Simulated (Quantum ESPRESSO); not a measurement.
# BaFeF4: which magnetic order is lowest

Wanted: the moments of BaFeF4 and the energy of each order that was tried.

Main program and level: Quantum ESPRESSO 7.5; PBEsol; plane waves with GBRV 1.5 PBEsol potentials, no spin-orbit coupling.

## Step 1: Starting point

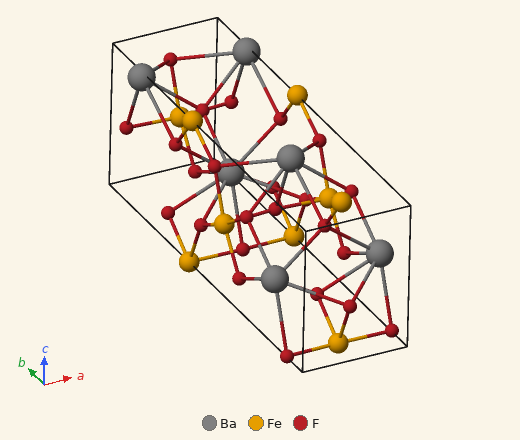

Start, viewed slightly off an axis; barium grey, iron orange, fluorine red. This picture shows the conventional cell, with its axes. Some periodic images of atoms are drawn too.

The cell comes from the Crystallography Open Database.

## Step 2: Run 1 (ferro ++)

The signs are those of the starting moments on the seeded atoms, the atoms that are given a moment.

Input file pw.in:

```
&CONTROL
  calculation = 'scf'
  prefix = 'pwscf'
  outdir = './tmp'
  pseudo_dir = './pseudo'
  disk_io = 'nowf'
/
&SYSTEM
  ibrav = 0
  nat = 12
  ntyp = 3
  ecutwfc = 40
  ecutrho = 280
  nbnd = 74
  occupations = 'smearing'
  smearing = 'fd'
  degauss = 0.00367493
  nspin = 2
  starting_magnetization(1) = 0
  starting_magnetization(2) = 0.25
  starting_magnetization(3) = 0
/
&ELECTRONS
  conv_thr = 2.4d-08
  electron_maxstep = 150
  mixing_beta = 0.3
/
ATOMIC_SPECIES
Ba    137.3270 ba_pbesol_v1.uspp.F.UPF
Fe     55.8450 fe_pbesol_v1.5.uspp.F.UPF
F      18.9984 f_pbesol_v1.4.uspp.F.UPF
CELL_PARAMETERS angstrom
   2.1200000000   -7.4365000000    0.0000000000
   2.1200000000    7.4365000000    0.0000000000
   0.0000000000    0.0000000000    5.8340000000
ATOMIC_POSITIONS crystal
Ba      0.1507600000    0.8492400000    0.9600000000
Ba      0.8492400000    0.1507600000    0.4600000000
Fe      0.5864700000    0.4135300000    0.5011600000
Fe      0.4135300000    0.5864700000    0.0011600000
F       0.0799000000    0.9201000000    0.5074000000
F       0.9201000000    0.0799000000    0.0074000000
F       0.6690000000    0.3310000000    0.2236000000
F       0.3310000000    0.6690000000    0.7236000000
F       0.6989000000    0.3011000000    0.6990000000
F       0.3011000000    0.6989000000    0.1990000000
F       0.4689000000    0.5311000000    0.3355000000
F       0.5311000000    0.4689000000    0.8355000000
K_POINTS automatic
6 6 6 0 0 0
```

Started as:

```bash
$ OMP_NUM_THREADS=1 mpirun -n 4 pw.x -nk 4 -in pw.in > pw.out
```

What it wrote:

```text
Program PWSCF v.7.5 starts

     Message from routine setup:
     using ibrav=0 with symmetry is DISCOURAGED, use correct ibrav instead

     K-points division:     npool     =       4
     Subspace diagonalization in iterative solution of the eigenvalue problem:

     G-vector sticks info
     --------------------
     sticks:   dense  smooth     PW     G-vecs:    dense   smooth      PW
     Sum        2515    1437    461                98329    42401    7709

     Using Slab Decomposition

     bravais-lattice index     =            0
     lattice parameter (alat)  =      14.6128  a.u.
     unit-cell volume          =    1241.3592 (a.u.)^3
     number of atoms/cell      =           12
     number of atomic types    =            3
     number of electrons       =       108.00
     number of Kohn-Sham states=           74
     kinetic-energy cutoff     =      40.0000  Ry
     charge density cutoff     =     280.0000  Ry
     scf convergence threshold =      2.4E-08
     mixing beta               =       0.3000
     number of iterations used =            8  plain     mixing
     Exchange-correlation= SLA  PW   PSX  PSC
                           (   1   4  10   8   0   0   0)

     celldm(1)=  14.612842  celldm(2)=   0.000000  celldm(3)=   0.000000
     celldm(4)=   0.000000  celldm(5)=   0.000000  celldm(6)=   0.000000

     crystal axes: (cart. coord. in units of alat)
               a(1) = (   0.274157  -0.961685   0.000000 )
               a(2) = (   0.274157   0.961685   0.000000 )
               a(3) = (   0.000000   0.000000   0.754450 )

     reciprocal axes: (cart. coord. in units 2 pi/alat)
               b(1) = (  1.823770 -0.519921  0.000000 )
               b(2) = (  1.823770  0.519921 -0.000000 )
               b(3) = ( -0.000000  0.000000  1.325468 )

     PseudoPot. # 1 for Ba read from file:
     ba_pbesol_v1.uspp.F.UPF
     Pseudo is Ultrasoft + core correction, Zval = 10.0
     Generated by new atomic code, or converted to UPF format
     Using radial grid of  907 points,  7 beta functions with:
                l(1) =   0
                l(2) =   0
                l(3) =   1
                l(4) =   1
                l(5) =   2
                l(6) =   2
                l(7) =   3
     Q(r) pseudized with  6 coefficients,  rinner =    1.700   1.700   1.700
                                                       1.700   1.700   1.700
                                                       1.700

     PseudoPot. # 2 for Fe read from file:
     fe_pbesol_v1.5.uspp.F.UPF
     Pseudo is Ultrasoft + core correction, Zval = 16.0
     Generated by new atomic code, or converted to UPF format
     Using radial grid of  861 points,  6 beta functions with:
                l(1) =   0
                l(2) =   0
                l(3) =   1
                l(4) =   1
                l(5) =   2
                l(6) =   2
     Q(r) pseudized with  8 coefficients,  rinner =    1.000   1.000   1.000
                                                       1.000   1.000

     PseudoPot. # 3 for F  read from file:
     f_pbesol_v1.4.uspp.F.UPF
     Pseudo is Ultrasoft, Zval =  7.0
     Generated by new atomic code, or converted to UPF format
     Using radial grid of  799 points,  4 beta functions with:
                l(1) =   0
                l(2) =   0
                l(3) =   1
                l(4) =   1
     Q(r) pseudized with  8 coefficients,  rinner =    0.950   0.950   0.950

     atomic species   valence    mass     pseudopotential
     Ba               10.00   137.32700     Ba( 1.00)
     Fe               16.00    55.84500     Fe( 1.00)
     F                 7.00    18.99840     F ( 1.00)

     Starting magnetic structure
     atomic species   magnetization
     Ba              0.000
     Fe              0.250
     F               0.000

      4 Sym. Ops. (no inversion) found ( 2 have fractional translation)

   Cartesian axes

     site n.     atom                  positions (alat units)
         1        Ba     tau(   1) = (   0.2741574   0.6717176   0.7242722  )
         2        Ba     tau(   2) = (   0.2741574  -0.6717176   0.3470471  )
         3        Fe     tau(   3) = (   0.2741574  -0.1663138   0.3781003  )
         4        Fe     tau(   4) = (   0.2741574   0.1663138   0.0008752  )
         5        F      tau(   5) = (   0.2741574   0.8080076   0.3828081  )
         6        F      tau(   6) = (   0.2741574  -0.8080076   0.0055829  )
         7        F      tau(   7) = (   0.2741574  -0.3250495   0.1686951  )
         8        F      tau(   8) = (   0.2741574   0.3250495   0.5459202  )
         9        F      tau(   9) = (   0.2741574  -0.3825582   0.5273607  )
        10        F      tau(  10) = (   0.2741574   0.3825582   0.1501356  )
        11        F      tau(  11) = (   0.2741574   0.0598168   0.2531181  )
        12        F      tau(  12) = (   0.2741574  -0.0598168   0.6303432  )

     number of k points=    52  Fermi-Dirac smearing, width (Ry)=  0.0037
                       cart. coord. in units 2pi/alat
        k(    1) = (   0.0000000   0.0000000   0.0000000), wk =   0.0046296
        k(    2) = (   0.0000000   0.0000000   0.2209114), wk =   0.0092593
        k(    3) = (   0.0000000   0.0000000   0.4418228), wk =   0.0092593
        k(    4) = (   0.0000000   0.0000000  -0.6627342), wk =   0.0046296
        k(    5) = (   0.3039616   0.0866535   0.0000000), wk =   0.0185185
        [... 47 further k-points ...]

     Dense  grid:    98329 G-vectors     FFT dimensions: (  80,  80,  60)

     Smooth grid:    42401 G-vectors     FFT dimensions: (  60,  60,  48)

     Check: negative core charge=   -0.000017
     Generating pointlists ...
     new r_m :   0.1405 (alat units)  2.0525 (a.u.) for type    1
     new r_m :   0.1066 (alat units)  1.5574 (a.u.) for type    2
     new r_m :   0.1066 (alat units)  1.5574 (a.u.) for type    3

     Initial potential from superposition of free atoms

     starting charge     105.9724, renormalised to     108.0000

     negative rho (up, down):  9.869E-02 9.870E-02
     Starting wfcs are   84 randomized atomic wfcs

     Self-consistent Calculation

     iteration #  1     ecut=    40.00 Ry     beta= 0.30
     Davidson diagonalization with overlap
     ethr =  1.00E-02,  avg # of iterations =  3.5

     Threshold (ethr) on eigenvalues was too large:
     Diagonalizing with lowered threshold

     Davidson diagonalization with overlap
     ethr =  5.46E-04,  avg # of iterations =  2.8

     negative rho (up, down):  9.567E-02 9.567E-02

     total energy              =   -1030.01337596 Ry
     estimated scf accuracy    <       0.58732757 Ry

     total magnetization       =     8.00 Bohr mag/cell
     absolute magnetization    =     8.00 Bohr mag/cell

     iteration #  2     ecut=    40.00 Ry     beta= 0.30
     Davidson diagonalization with overlap
     ethr =  5.44E-04,  avg # of iterations =  5.0

     negative rho (up, down):  9.352E-02 9.353E-02

     total energy              =   -1030.08401001 Ry
     estimated scf accuracy    <       0.09410236 Ry

     total magnetization       =     8.00 Bohr mag/cell
     absolute magnetization    =     8.00 Bohr mag/cell

     iteration #  3     ecut=    40.00 Ry     beta= 0.30
     Davidson diagonalization with overlap
     c_bands:  1 eigenvalues not converged
     ethr =  8.71E-05,  avg # of iterations =  9.0

     negative rho (up, down):  9.172E-02 9.171E-02

     total energy              =   -1030.09349883 Ry
     estimated scf accuracy    <       0.02999856 Ry

     total magnetization       =     8.00 Bohr mag/cell
     absolute magnetization    =     8.01 Bohr mag/cell

     [... further iterations left out ...]

     iteration # 12     ecut=    40.00 Ry     beta= 0.30
     Davidson diagonalization with overlap
     ethr =  3.98E-10,  avg # of iterations =  2.0

     negative rho (up, down):  9.030E-02 9.025E-02

     total energy              =   -1030.09875622 Ry
     estimated scf accuracy    <       0.00000024 Ry

     total magnetization       =     8.00 Bohr mag/cell
     absolute magnetization    =     8.05 Bohr mag/cell

     iteration # 13     ecut=    40.00 Ry     beta= 0.30
     Davidson diagonalization with overlap
     ethr =  2.26E-10,  avg # of iterations =  2.0

     negative rho (up, down):  9.030E-02 9.025E-02

     total energy              =   -1030.09875653 Ry
     estimated scf accuracy    <       0.00000011 Ry

     total magnetization       =     8.00 Bohr mag/cell
     absolute magnetization    =     8.04 Bohr mag/cell

     iteration # 14     ecut=    40.00 Ry     beta= 0.30
     Davidson diagonalization with overlap
     ethr =  1.04E-10,  avg # of iterations =  2.3

     negative rho (up, down):  9.029E-02 9.025E-02

     total energy              =   -1030.09875672 Ry
     estimated scf accuracy    <       0.00000005 Ry

     total magnetization       =     8.00 Bohr mag/cell
     absolute magnetization    =     8.04 Bohr mag/cell

     iteration # 15     ecut=    40.00 Ry     beta= 0.30
     Davidson diagonalization with overlap
     ethr =  4.79E-11,  avg # of iterations =  2.5

     negative rho (up, down):  9.030E-02 9.025E-02

     Magnetic moment per site  (integrated on atomic sphere of radius R)
     atom   1 (R=0.140)  charge=  6.2713  magn=  0.0005
     atom   2 (R=0.140)  charge=  6.2713  magn=  0.0005
     atom   3 (R=0.107)  charge= 13.2001  magn=  3.3535
     atom   4 (R=0.107)  charge= 13.2001  magn=  3.3535
     atom   5 (R=0.107)  charge=  6.4698  magn=  0.0794
     atom   6 (R=0.107)  charge=  6.4698  magn=  0.0794
     atom   7 (R=0.107)  charge=  6.4907  magn=  0.0513
     atom   8 (R=0.107)  charge=  6.4907  magn=  0.0513
     atom   9 (R=0.107)  charge=  6.4985  magn=  0.0489
     atom  10 (R=0.107)  charge=  6.4985  magn=  0.0489
     atom  11 (R=0.107)  charge=  6.4957  magn=  0.0850
     atom  12 (R=0.107)  charge=  6.4957  magn=  0.0850

     End of self-consistent calculation

     Number of k-points >= 100: set verbosity='high' to print the bands.

     the Fermi energy is     8.8806 ev

!    total energy              =   -1030.09875688 Ry
     estimated scf accuracy    <       0.00000001 Ry
     smearing contrib. (-TS)   =      -0.00671137 Ry
     internal energy E=F+TS    =   -1030.09204551 Ry

     The total energy is F=E-TS. E is the sum of the following terms:
     one-electron contribution =    -648.91429392 Ry
     hartree contribution      =     380.09917091 Ry
     xc contribution           =    -187.20473918 Ry
     ewald contribution        =    -574.07218331 Ry

     total magnetization       =     8.00 Bohr mag/cell
     absolute magnetization    =     8.04 Bohr mag/cell

     convergence has been achieved in  15 iterations

=------------------------------------------------------------------------------=
   JOB DONE.
=------------------------------------------------------------------------------=
```

It took 6.8 min on 4 MPI ranks of Arm Neoverse V2, shared host; peak memory 1.7 GiB; 27 min of CPU time.

Spin moment in the atom's sphere by atom:

```
atom  spin moment in the atom's sphere (μB)
 Ba1                                   0.00
 Ba2                                   0.00
 Fe3                                   3.35
 Fe4                                   3.35
  F5                                   0.08
  F6                                   0.08
  F7                                   0.05
  F8                                   0.05
  F9                                   0.05
 F10                                   0.05
 F11                                   0.09
 F12                                   0.09
```

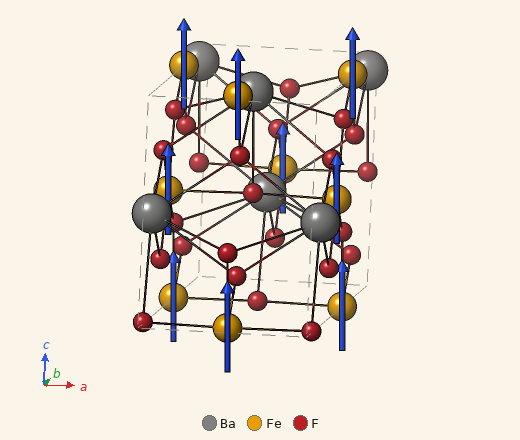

Spin moment in the atom's sphere as arrows, the longest 3.35 μB. Up and down stand for the sign. Arrows give size and sign along the axis of quantisation, drawn up and down the page. Some periodic images of atoms are drawn too.

This step gave:

| Quantity | Value |
| --- | --- |
| smearing term TS | 0.09131 eV |
| magnetization | 8 μB |
| absolute magnetization | 8.045 μB |
| final state | ferromagnetic |

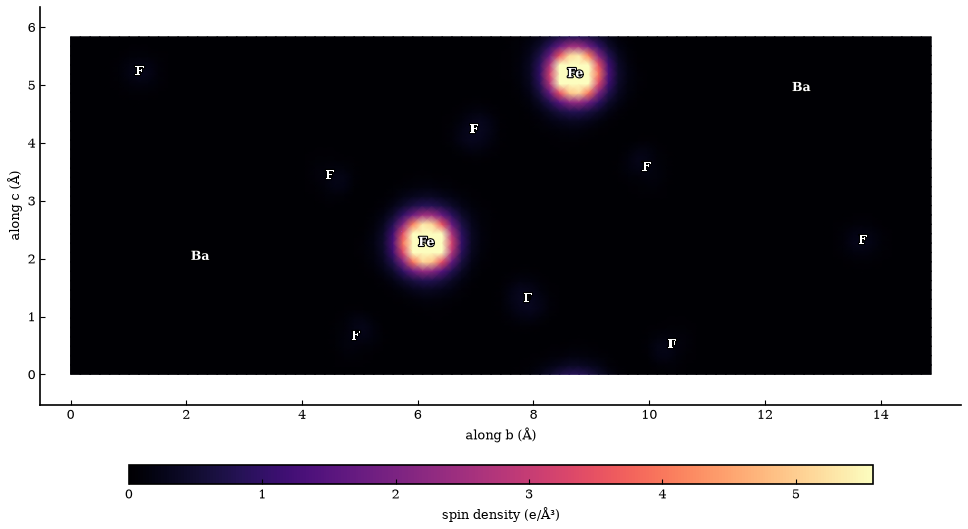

Spin density in the bc plane of the conventional cell at fractional x = 0.000, with atoms of Ba and Fe and F within 0.2 Å of it. The map starts off the cell's origin, so that atoms lie inside it.

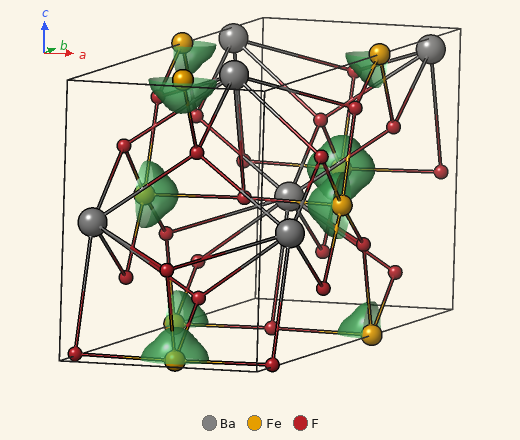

Surface of spin density = 0.63 e/Å³, which holds about 70 % of the integral of its size.

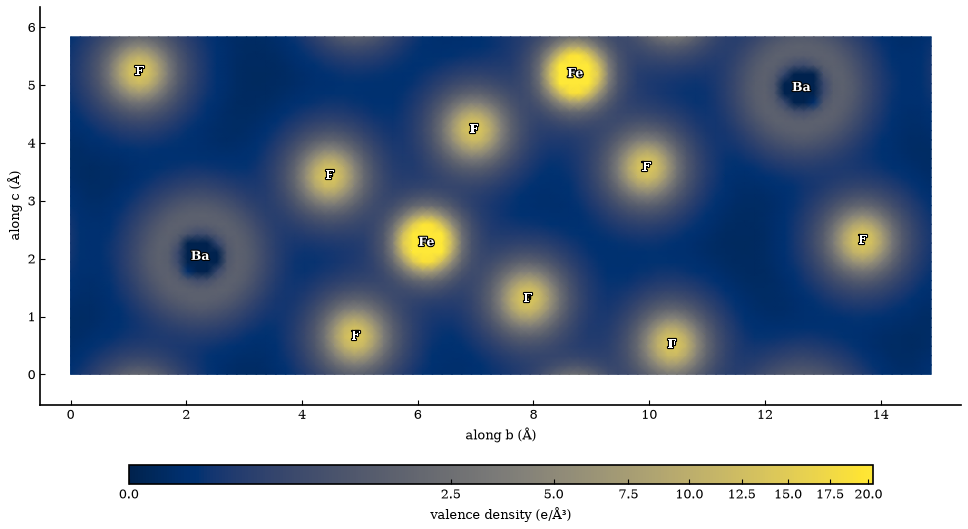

Valence density in the bc plane of the conventional cell at fractional x = 0.000, with atoms of Ba and Fe and F within 0.2 Å of it. It is the smooth field of the valence electrons, not physical close to the nuclei. The map starts off the cell's origin, so that atoms lie inside it. The colour scale is stretched toward low values.

(Part 1 of 2 ends here.)

[Logs and program files are shortened in this print: banners, set-up blocks, solver, clock and traceback lines can be left out without a mark of their own.]

[Logs are printed without paths, hosts, clocks, repeated set-up lines and the standing remarks that a program may print on its own settings, such as how far it seeks lower states.]

[Hosts, paths, dates, database ids (printed as entryN), source tags and the programs' standing remarks are cut or masked in the printed files.]

[Where a cell is said to come from a database of computed structures, the database is the Materials Project.]
